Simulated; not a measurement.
## NiO: exchange against the Hubbard U, a fit and a prediction

How does one exchange coupling of NiO follow the Hubbard U? One row of the series is withheld as a test of the fit.

Main program and level: unnamed code; PBEsol with U = 6 eV on Ni d; plane-wave spin-polarised DFT, collinear, default PAW files, exchange couplings from one run's states.

**1. Set-up**

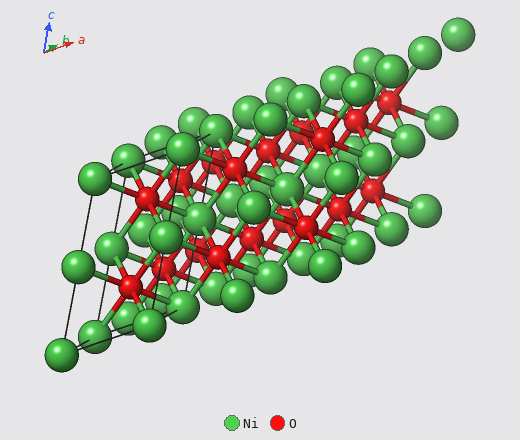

The starting structure, seen slightly off an axis (nickel green, oxygen red). 3×3×1 cells are drawn. Bonds to atoms that aren't drawn are left out. Some periodic images of atoms are drawn too.

Structure file:

```cif
data_structure
_symmetry_space_group_name_H-M 'P 1'
_symmetry_Int_Tables_number 1
_cell_length_a 2.9499
_cell_length_b 2.9499
_cell_length_c 5.8998
_cell_angle_alpha 60.000
_cell_angle_beta 60.000
_cell_angle_gamma 60.000
_cell_volume 36.30
loop_
_atom_site_label
_atom_site_type_symbol
_atom_site_fract_x
_atom_site_fract_y
_atom_site_fract_z
_atom_site_occupancy
Ni1 Ni 0.00000 0.00000 0.00000 1
Ni2 Ni 0.00000 0.00000 0.50000 1
O3 O 0.50000 0.50000 0.25000 1
O4 O 0.50000 0.50000 0.75000 1
```

**2. The reference run**

Contents of input.yaml:

```yaml
crystal:
  lattice:
    - [0.0, 2.0859016414, 2.0859016414]
    - [2.0859016414, 0.0, 2.0859016414]
    - [4.1718032828, 4.1718032828, 0.0]
  atoms:
    - { symbol: Ni, position: [0.0, 0.0, 0.0], spin: 1.6 }
    - { symbol: Ni, position: [0.0, 0.0, 0.5], spin: -1.6 }
    - { symbol: O, position: [0.5, 0.5, 0.25] }
    - { symbol: O, position: [0.5, 0.5, 0.75] }
magnetization:
  spin_polarized: true
kpoints:
  mp_grid: { grid: [12, 12, 6] }
  band_path:
    path:
      - [0.0, 0.0, 0.0]
      - [0.0, 0.0, -0.5]
      - [0.3125, 0.625, 0.125]
      - [0.3125, 0.6875, 0.5]
      - [0.5, 0.5, 0.5]
      - [0.0, 0.0, 0.0]
      - [0.34375, 0.6875, 0.6875]
    npoints: 11
hamiltonian:
  xc: pbesol
  hubbard:
    sites: [{ species: Ni, l: d, u_eff: 6.0, starting_ns: occupation_matrices }]
scf:
  occupations: { method: fermi_dirac, width: 0.1 }
  lower_state_search: "off"
output:
  write_bands: true
  eigenstates:
    nscf_kmesh: { grid: [14, 14, 7] }
    top_band: c36
    exchange_couplings: { magnetic: [{ species: Ni }] }
checkpoint:
  read: ground.run
```

On the command line:

```bash
$ dft run input.yaml --threads 4 --pin off --max-ram 8192MiB --backend cpu --events-out ev --progress --plain --runs-dir out
```

Numbers of over 12 decimals in the logs are rounded to 6 here.

What it wrote:

```text
[...]
k-point 1 ↑: bands = [... 20 lower, 11.6258, 11.6258, 12.4527, 12.4527, 16.5712, 16.9439, 16.9439, 19.8697, ... 3 higher]
  k-point 2 ↑: bands = [... 20 lower, 11.3934, 11.3934, 12.8181, 12.8181, 16.8291, 16.8291, 17.6946, 19.6018, ... 3 higher]
  k-point 97 ↓: bands = [... 20 lower, 10.8721, 11.0603, 11.7397, 12.0372, 16.7830, 16.9439, 23.1131, 23.2935, ... 3 higher]
Occupation matrices written to <dir>
[key lines of the parts left out:]
SCF converged after 16 iterations
Magnetization: -0.0000 μB (24.0000 up, 24.0000 down)
Free energy (F): -12726.643435 eV
Fermi energy:    14.531730 eV
```

The job ended after 8.9 min (4 threads of Intel Xeon Platinum 8259CL at 2.50GHz (Skylake/Cascade Lake), shared host; peak memory 1.7 GiB).

The state is antiferromagnetic, the couplings are taken by the formula for constrained moments, and E = −Σ J_ij e_i·e_j over ordered pairs of unit vectors. The series follows the Ni–Ni pairs at 4.17 Å that are the strongest in this run. The other runs read the same saved state with another U_eff and converge it again.

**3. The series**

| U (eV) | J (meV) | mean-field temperature (K) | largest moment (μB) | cheapest rotation on the mesh | gap |
| --- | --- | --- | --- | --- | --- |
| 0 | -16.73 | 812 | 1.31 | not negative | open |
| 3.6 | ? | ? | ? | ? | ? |
| 6 | -9.074 | 413 | 1.65 | not negative | open |
| 8.4 | -6.246 | 284 | 1.71 | not negative | open |

The cheapest rotation is the lowest energy of a small turn of the moments; a negative one marks a state that is not the lowest by its couplings. Wanted: J at U = 3.6 eV.

**4. The fit**

As a first guess: antiferromagnetic exchange by virtual hops, direct or through an anion, goes as t²/(U + Δ) in its simplest form, with a hopping t and an offset Δ that U does not change. Then 1/|J| is a straight line in U: 1/|J| = a + b U.

| x = U | y = 1/\|J\| | x − x̄ | y − ȳ | fit |
| --- | --- | --- | --- | --- |
| 0 | 0.05977 | -4.8 | -0.0503 | 0.05596 |
| 6 | 0.1102 | 1.20 | 1.8e-4 | 0.1235 |
| 8.4 | 0.1601 | 3.60 | 0.0501 | 0.1506 |

With x̄ = 4.8 and ȳ = 0.1100, least squares gives b = Σ(x − x̄)(y − ȳ)/Σ(x − x̄)² = 0.01126 and a = ȳ − b x̄ = 0.05596. At x = 3.6 the line gives y = 0.09651, so J = -10.4 meV.

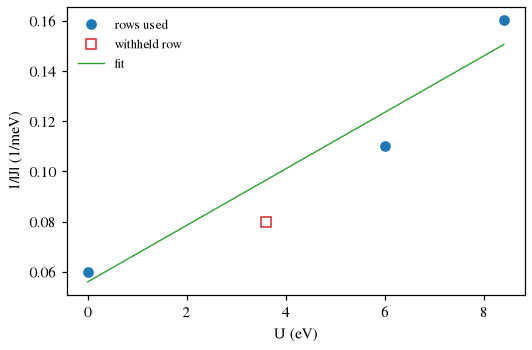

The straight-line fit, with the withheld run beside it.

**5. Outcome**

| Property | Result |
| --- | --- |
| J predicted by the fit | -10.4 meV |
| J of the withheld run | -12.5 meV |
| mean-field temperature of the withheld run | 576 K |
| largest moment of the withheld run | 1.56 μB |
| its cheapest rotation and gap | not negative, open |

In words: The fit predicts -10.4 meV, and the withheld run gave -12.5 meV: a miss of 17 %. The line holds the rows used within 11 % of J, so the simple law is only rough over this range. No offset Δ is read from this fit. A straight line in J itself holds these rows as well or better (within 2 %), so the series does not single out the hopping form. In 3 of the 4 runs the program gave no Tyablikov temperature (mean unsettled).

To bear in mind: Temperatures are mean-field values for classical spins, which lie above the model's own transition. Against total energies, these couplings put the other orders at 103 meV («ferro +», self-consistent 114) and 112 meV («antiferro q=(0,1/2,1/2) +−», self-consistent 127) a magnetic atom above «antiferro q=(0,0,1/2) +−» (free energies at a smearing of 0.1 eV; pairs out to 8.8 Å, the last 1 Å of which moves the sums by up to 0.16 meV; q in fractions of the reciprocal vectors of the smallest cell). The cell is a database entry; whether it is the phase that this substance takes at low temperature was not checked, so the results belong to this structure alone. The program's own search for lower states was off in the run that this rests on.

[Logs and program files are shortened in this print: banners, set-up blocks, solver, clock and traceback lines can be left out without a mark of their own.]

[Logs are printed without paths, hosts, clocks, repeated set-up lines and the standing remarks that a program may print on its own settings, such as how far it seeks lower states.]

[Hosts, paths, dates, database ids (printed as entryN), source tags and the programs' standing remarks are cut or masked in the printed files.]

[Where a cell is said to come from a database of computed structures, the database is the Materials Project.]
